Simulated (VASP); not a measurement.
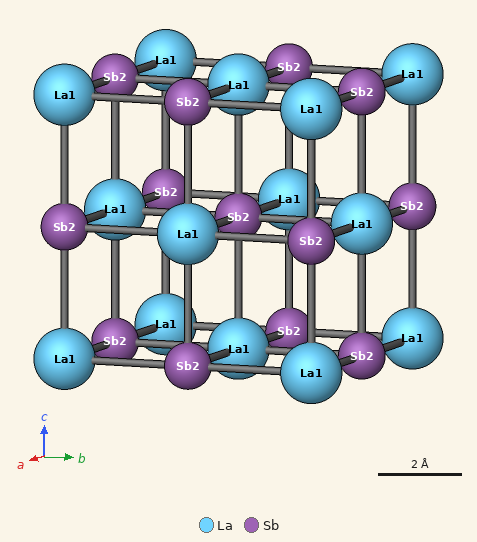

Figure 1. The structure (ball-and-stick view of the cell 4 times as large as that of the calculation, set on its symmetry axes, seen slightly off an axis; atoms are numbered from 1 in the order of the input). Near neighbours in the crystal (not all of them lie inside the picture): La has 6 Sb at 3.25 Å; Sb has 6 La at 3.25 Å.

## LaSb: single-point calculation

System: LaSb (Fm-3m, 2 atoms in the cell).
Method: Kohn-Sham DFT of a periodic cell, PBE, VASP PAW PBE potentials, gw, light, no spin polarisation (VASP 6.6.1).

The structure derives from an entry of the Crystallography Open Database.

INCAR
```
SYSTEM = LaSb
ALGO = Normal ; EDIFF = 1E-6
ENCUT = 500 ; GGA = PE
ISIF = 2 ; ISMEAR = 0
LASPH = .True. ; LCHARG = .False.
LREAL = .False. ; LWAVE = .False.
NELM = 60 ; PREC = Accurate
SIGMA = 0.02
```

KPOINTS
```
k-points
0
Gamma
  4 4 4
  0 0 0
```

POSCAR
```
LaSb
1.0
    0.0000000000      3.2450000000      3.2450000000
    3.2450000000      0.0000000000      3.2450000000
    3.2450000000      3.2450000000      0.0000000000
La Sb
1 1
Direct
    0.0000000000      0.0000000000      0.0000000000
    0.5000000000      0.5000000000      0.5000000000
```

Machine: 1 thread of Intel Xeon @ 2.90GHz (Ice Lake), 128 GiB of memory available, shared host.

Launch command:
```bash
cat potpaw_PBE.64/La_GW/POTCAR potpaw_PBE.64/Sb_d_GW/POTCAR > POTCAR
mpirun -np 1 vasp_std > vasp.out
```

OSZICAR
```
N       E                     dE             d eps       ncg     rms          rms(c)
DAV:   1     0.256173780832E+03    0.25617E+03   -0.84958E+03   312   0.106E+04
DAV:   2     0.285107961956E+02   -0.22766E+03   -0.22379E+03   535   0.969E+02
DAV:   3    -0.821369870371E+01   -0.36724E+02   -0.36542E+02   486   0.311E+02
DAV:   4    -0.112978023582E+02   -0.30841E+01   -0.30670E+01   497   0.762E+01
DAV:   5    -0.115233371383E+02   -0.22553E+00   -0.22443E+00   372   0.220E+01    0.198E+01
DAV:   6    -0.113691374892E+02    0.15420E+00   -0.88150E-01   526   0.150E+01    0.801E+00
DAV:   7    -0.113696567944E+02   -0.51931E-03   -0.16589E-01   498   0.114E+01    0.597E+00
DAV:   8    -0.113706733830E+02   -0.10166E-02   -0.38690E-03   476   0.116E+00    0.507E+00
DAV:   9    -0.113712663570E+02   -0.59297E-03   -0.13845E-02   514   0.336E+00    0.597E-01
DAV:  10    -0.113712496504E+02    0.16707E-04   -0.70767E-04   462   0.897E-01    0.183E-01
DAV:  11    -0.113712713443E+02   -0.21694E-04   -0.17757E-04   446   0.443E-01    0.124E-01
DAV:  12    -0.113712808645E+02   -0.95202E-05   -0.25077E-05   360   0.141E-01    0.401E-02
DAV:  13    -0.113712807734E+02    0.91046E-07   -0.64081E-06   312   0.618E-02
   1 F= -.11371281E+02 E0= -.11371281E+02  d E =-.236744E-36
```

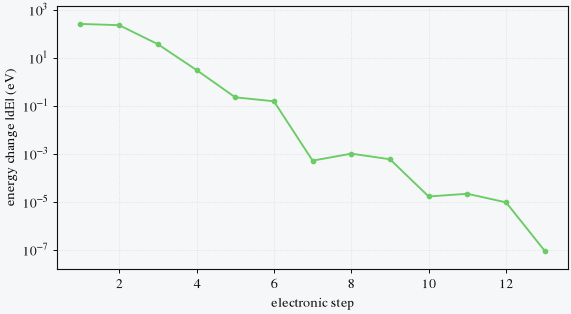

Figure 2. Convergence of the self-consistent field: energy change |dE| against the electronic step. It takes 13 electronic steps.

Parts of OUTCAR
```
SYSTEM = LaSb
   EDIFF = 1E-6
   ENCUT = 500
   GGA = PE
   ISIF = 2
   ISMEAR = 0
   LASPH = .True.
   LREAL = .False.
   NELM = 60
   PREC = Accurate

 ion  position               nearest neighbor table
   1  0.000  0.000  0.000-   2 3.25   2 3.25   2 3.25   2 3.25   2 3.25   2 3.25
   2  0.500  0.500  0.500-   1 3.25   1 3.25   1 3.25   1 3.25   1 3.25   1 3.25

  LATTYP: Found a face centered cubic cell.
 ALAT       =     6.4900000000

  Lattice vectors:

 A1 = (   0.0000000000,   3.2450000000,   3.2450000000)
 A2 = (   3.2450000000,   0.0000000000,   3.2450000000)
 A3 = (   3.2450000000,   3.2450000000,   0.0000000000)

Analysis of symmetry for initial positions (statically):
=====================================================================
 Subroutine PRICEL returns:
 Original cell was already a primitive cell.

 Routine SETGRP: Setting up the symmetry group for a
 face centered cubic supercell.

 Subroutine GETGRP returns: Found 48 space group operations
 (whereof 48 operations were pure point group operations)
 out of a pool of 48 trial point group operations.

The static configuration has the point symmetry O_h .

Analysis of symmetry for dynamics (positions and initial velocities):
=====================================================================
 Subroutine PRICEL returns:
 Original cell was already a primitive cell.

 Routine SETGRP: Setting up the symmetry group for a
 face centered cubic supercell.

 Subroutine GETGRP returns: Found 48 space group operations
 (whereof 48 operations were pure point group operations)
 out of a pool of 48 trial point group operations.

The dynamic configuration has the point symmetry O_h .

 Subroutine INISYM returns: Found 48 space group operations
 (whereof 48 operations are pure point group operations),
 and found     1 'primitive' translations

----------------------------------------------------------------------------------------

                                     Primitive cell

  volume of cell :      68.3399

  direct lattice vectors                    reciprocal lattice vectors
     0.000000000  3.245000000  3.245000000    -0.154083205  0.154083205  0.154083205
     3.245000000  0.000000000  3.245000000     0.154083205 -0.154083205  0.154083205
     3.245000000  3.245000000  0.000000000     0.154083205  0.154083205 -0.154083205

  length of vectors
     4.589123010  4.589123010  4.589123010     0.266879940  0.266879940  0.266879940

  position of ions in fractional coordinates (direct lattice)
     0.000000000  0.000000000  0.000000000
     0.500000000  0.500000000  0.500000000

  ion indices of the primitive-cell ions
   primitive index   ion index
                 1           1
                 2           2

----------------------------------------------------------------------------------------

 KPOINTS: k-points

Automatic generation of k-mesh.
 Grid dimensions read from file:
 generate k-points for:    4    4    4

 Generating k-lattice:

  Cartesian coordinates                     Fractional coordinates (reciprocal lattice)
    -0.038520801  0.038520801  0.038520801     0.250000000  0.000000000  0.000000000
     0.038520801 -0.038520801  0.038520801     0.000000000  0.250000000  0.000000000
     0.038520801  0.038520801 -0.038520801     0.000000000  0.000000000  0.250000000

  Length of vectors
     0.066719985  0.066719985  0.066719985

  Shift w.r.t. Gamma in fractional coordinates (k-lattice)
     0.000000000  0.000000000  0.000000000

 Subroutine IBZKPT returns following result:
 ===========================================

 Found      8 irreducible k-points:

 Following reciprocal coordinates:
            Coordinates               Weight
  0.000000  0.000000  0.000000      1.000000
  0.250000  0.000000  0.000000      8.000000
  0.500000  0.000000  0.000000      4.000000
  0.250000  0.250000  0.000000      6.000000
  0.500000  0.250000  0.000000     24.000000
 -0.250000  0.250000  0.000000     12.000000
  0.500000  0.500000  0.000000      3.000000
 -0.250000  0.500000  0.250000      6.000000
   k-points           NKPTS =      8   k-points in BZ     NKDIM =      8   number of bands    NBANDS=     17
   number of dos      NEDOS =    301   number of ions     NIONS =      2
   total plane-waves  NPLWV =  46656
   dimension x,y,z NGX =    36 NGY =   36 NGZ =   36
   dimension x,y,z NGXF=    72 NGYF=   72 NGZF=   72
   ions per type =               1   1
   NGX,Y,Z   is equivalent  to a cutoff of  13.04, 13.04, 13.04 a.u.
   NGXF,Y,Z  is equivalent  to a cutoff of  26.08, 26.08, 26.08 a.u.
 SYSTEM =  LaSb
   PREC   = accura    normal or accurate (medium, high low for compatibility)
   ISTART =      0    job   : 0-new  1-cont  2-samecut
   ICHARG =      2    charge: 1-file 2-atom 10-const
   ISPIN  =      1    spin polarized calculation?
   LNONCOLLINEAR =      F non collinear calculations
   LSORBIT =      F    spin-orbit coupling
   LASPH  =      T    aspherical Exc in radial PAW
   ENCUT  =  500.0 eV  36.75 Ry    6.06 a.u.   8.37  8.37  8.37*2*pi/ulx,y,z
   NELM   =     60;   NELMIN=  2; NELMDL= -5     # of ELM steps
   EDIFF  = 0.1E-05   stopping-criterion for ELM
   LREAL  =      F    real-space projection
   EDIFFG = 0.1E-04   stopping-criterion for IOM
   NSW    =      0    number of steps for IOM
   IBRION =     -1    ionic relax: 0-MD 1-quasi-New 2-CG
   NFREE  =      0    steps in history (QN), initial steepest desc. (CG)
   ISIF   =      2    stress and relaxation
   ISYM   =      2    0-nonsym 1-usesym 2-fastsym
   POTIM  = 0.5000    time-step for ionic-motion
   TEBEG  =    0.0;   TEEND  =   0.0 temperature during run
   PSTRESS=    0.0 pullay stress
   NELECT =      26.0000    total number of electrons
   NUPDOWN=      -1.0000    fix difference up-down
   EMIN   =  10.00;   EMAX   =-10.00  energy-range for DOS
   EFERMI =   0.00;   METHOD = LEGACY
   ISMEAR =     0;   SIGMA  =   0.02  broadening in eV -4-tet -1-fermi 0-gaus
   EFERMI_NEDOS =   21; number of points for ismear=-14 and -15
   IALGO  =     38    algorithm
   IMIX   =      4    mixing-type and parameters
     AMIX     =   0.40;   BMIX     =  1.00
     AMIX_MAG =   1.60;   BMIX_MAG =  1.00
  volume/ion in A,a.u.               =      34.17       230.59
  Fermi-wavevector in a.u.,A,eV,Ry     =   1.186246  2.241679 19.145825  1.407178
  Thomas-Fermi vector in A             =   2.322422
   LORBIT       =      0    0 simple, 1 ext, 2 COOP (PROOUT), +10 PAW based schemes
   GGA     = PE    functional components
   LHFCALC =     F    Hartree Fock is set to
   AEXX    =    0.0000 exact exchange contribution
   IVDW    =     0    specifies the selected vdW correction
   LEPSILON=     F    determine dielectric tensor
   LRPA    =     F    only Hartree local field effects (RPA)
 non-spin polarized calculation
 Gauss-broadening in eV      SIGMA  =   0.02
  energy-cutoff  :      500.00
  volume of cell :       68.34
 maximum number of plane-waves:      1807
 NGX is ok and might be reduce to    36
   NGX = 17   NGY = 17   NGZ = 17

 number of electron      25.9999992 magnetization

 Free energy of the ion-electron system (eV)
  ---------------------------------------------------
  ext. energy  EPLUGINS =         0.00000000
  ---------------------------------------------------
  free energy    TOTEN  =       -11.37128077 eV

  energy without entropy =      -11.37128077  energy(sigma->0) =      -11.37128077

 E-fermi :   6.1550     XC(G=0):  -9.6587     alpha+bet :-13.0545

 val. band max:        5.9797419299   @ k =   0.5000   0.5000   0.0000
 cond. band min:       6.4237925067   @ k =   0.0000   0.0000   0.0000
 fundamental gap:      0.4440505769
 Fermi energy:         6.1550008015

 k-point     1 :       0.0000    0.0000    0.0000
  band No.  band energies     occupation
      1     -26.3040      2.00000
      2     -21.4343      2.00000
      3     -21.4343      2.00000
      4     -21.4060      2.00000
      5     -21.4060      2.00000
      6     -21.4060      2.00000
      7      -9.9190      2.00000
      8      -9.9190      2.00000
      9      -9.9190      2.00000
     10      -2.7211      2.00000
     11       6.4238      0.00000
     12       6.4238      0.00000
     13       6.4238      0.00000
     14       7.5125      0.00000
     15       7.5128      0.00000
     16       7.5139      0.00000
     17       8.4419      0.00000

 k-point     2 :       0.2500    0.0000    0.0000
  band No.  band energies     occupation
      1     -26.2949      2.00000
      2     -21.4353      2.00000
      3     -21.4353      2.00000
      4     -21.4057      2.00000
      5     -21.4052      2.00000
      6     -21.4052      2.00000
      7     -10.0952      2.00000
      8      -9.9215      2.00000
      9      -9.9215      2.00000
     10      -2.1279      2.00000
     11       4.3965      2.00000
     12       5.2385      2.00000
     13       5.2385      2.00000
     14       7.6525      0.00000
     15       8.0136      0.00000
     16       8.0177      0.00000
     17       8.4502      0.00000

 k-point     3 :       0.5000    0.0000    0.0000
  band No.  band energies     occupation
      1     -26.2857      2.00000
      2     -21.4363      2.00000
      3     -21.4363      2.00000
      4     -21.4054      2.00000
      5     -21.4043      2.00000
      6     -21.4043      2.00000
      7     -10.2581      2.00000
      8      -9.9239      2.00000
      9      -9.9239      2.00000
     10      -1.4072      2.00000
     11       2.9991      2.00000
     12       4.5837      2.00000
     13       4.5837      2.00000
     14       8.0386      0.00000
     15       8.2690      0.00000
     16       8.2782      0.00000
     17       8.4473      0.00000

 k-point     4 :       0.2500    0.2500    0.0000
  band No.  band energies     occupation
      1     -26.2929      2.00000
      2     -21.4339      2.00000
      3     -21.4336      2.00000
      4     -21.4064      2.00000
      5     -21.4045      2.00000
      6     -21.4045      2.00000
      7     -10.0567      2.00000
      8      -9.9674      2.00000
      9      -9.9674      2.00000
     10      -2.1634      2.00000
     11       4.1265      2.00000
     12       5.9015      2.00000
     13       5.9015      2.00000
     14       6.5557      0.00000
     15       8.2806      0.00000
     16       8.2857      0.00000
     17       8.4685      0.00000

 k-point     5 :       0.5000    0.2500    0.0000
  band No.  band energies     occupation
      1     -26.2849      2.00000
      2     -21.4346      2.00000
      3     -21.4313      2.00000
      4     -21.4058      2.00000
      5     -21.4039      2.00000
      6     -21.4036      2.00000
      7     -10.1723      2.00000
      8     -10.0132      2.00000
      9      -9.9708      2.00000
     10      -1.7988      2.00000
     11       3.9198      2.00000
     12       4.7955      2.00000
     13       5.1575      2.00000
     14       7.3318      0.00000
     15       8.2864      0.00000
     16       8.2981      0.00000
     17       8.4378      0.00000

 k-point     6 :      -0.2500    0.2500    0.0000
  band No.  band energies     occupation
      1     -26.2869      2.00000
      2     -21.4362      2.00000
      3     -21.4327      2.00000
      4     -21.4050      2.00000
      5     -21.4047      2.00000
      6     -21.4044      2.00000
      7     -10.1529      2.00000
      8     -10.0284      2.00000
      9      -9.9250      2.00000
     10      -1.7186      2.00000
     11       3.6104      2.00000
     12       4.7308      2.00000
     13       5.0058      2.00000
     14       8.0389      0.00000
     15       8.1109      0.00000
     16       8.2350      0.00000
     17       8.4761      0.00000

 k-point     7 :       0.5000    0.5000    0.0000
  band No.  band energies     occupation
      1     -26.2842      2.00000
      2     -21.4329      2.00000
      3     -21.4263      2.00000
      4     -21.4069      2.00000
      5     -21.4029      2.00000
      6     -21.4029      2.00000
      7     -10.1638      2.00000
      8     -10.0171      2.00000
      9     -10.0171      2.00000
     10      -2.1507      2.00000
     11       4.7222      2.00000
     12       5.9442      2.00000
     13       5.9442      2.00000
     14       5.9797      2.00000
     15       8.3301      0.00000
     16       8.3658      0.00000
     17       8.4214      0.00000

 k-point     8 :      -0.2500    0.5000    0.2500
  band No.  band energies     occupation
      1     -26.2830      2.00000
      2     -21.4349      2.00000
      3     -21.4279      2.00000
      4     -21.4049      2.00000
      5     -21.4049      2.00000
      6     -21.4029      2.00000
      7     -10.0903      2.00000
      8     -10.0903      2.00000
      9     -10.0289      2.00000
     10      -1.8596      2.00000
     11       4.4683      2.00000
     12       4.8372      2.00000
     13       4.8372      2.00000
     14       7.9324      0.00000
     15       7.9325      0.00000
     16       8.3724      0.00000
     17       8.4813      0.00000

------------------------ aborting loop because EDIFF is reached ----------------------------------------

  FORCE on cell =-STRESS in cart. coord.  units (eV):
  Direction    XX          YY          ZZ          XY          YZ          ZX
  --------------------------------------------------------------------------------------
  -------------------------------------------------------------------------------------
  Total        0.6672661      0.6672661      0.6672661      0.0000000      0.0000000      0.0000000
  in kB       15.6435582     15.6435582     15.6435582      0.0000000      0.0000000      0.0000000
  external PRESSURE =      15.6435582 kB  Pullay stress =       0.0000000 kB

 VOLUME and BASIS-vectors are now :
 -----------------------------------------------------------------------------
  energy-cutoff  :      500.00
  volume of cell :       68.34
      direct lattice vectors                 reciprocal lattice vectors
     0.000000000  3.245000000  3.245000000    -0.154083205  0.154083205  0.154083205
     3.245000000  0.000000000  3.245000000     0.154083205 -0.154083205  0.154083205
     3.245000000  3.245000000  0.000000000     0.154083205  0.154083205 -0.154083205

 POSITION                                       TOTAL-FORCE (eV/Angst)
 -----------------------------------------------------------------------------------
      0.00000      0.00000      0.00000         0.000000      0.000000     -0.000000
      3.24500      3.24500      3.24500         0.000000     -0.000000      0.000000
 -----------------------------------------------------------------------------------
    total drift:                                0.000000      0.000000      0.000000

  FREE ENERGIE OF THE ION-ELECTRON SYSTEM (eV)
  ---------------------------------------------------
  free  energy   TOTEN  =       -11.3712807734 eV

  energy  without entropy=      -11.3712807734  energy(sigma->0) =      -11.37128077
```

CONTCAR
```
LaSb
   1.00000000000000
     0.0000000000000000    3.2450000000000001    3.2450000000000001
     3.2450000000000001    0.0000000000000000    3.2450000000000001
     3.2450000000000001    3.2450000000000001    0.0000000000000000
  La              Sb
     1     1
Direct
     0.0000000000000000    0.0000000000000000    0.0000000000000000
     0.5000000000000000    0.5000000000000000    0.5000000000000000

  0.00000000E+00  0.00000000E+00  0.00000000E+00
  0.00000000E+00  0.00000000E+00  0.00000000E+00
```

Results in brief

```csv
quantity,value
outcome,converged
space group (tolerance 0.01 Å),Fm-3m (225)
electrons treated,26
free energy,−11.3713 eV
Fermi energy,6.155 eV
gap on the k-point mesh,none (metallic)
pressure,1.56 GPa
largest force (length of the vector),under 0.001 eV/Å
wall time,15 s
peak memory,0.21 GiB
```
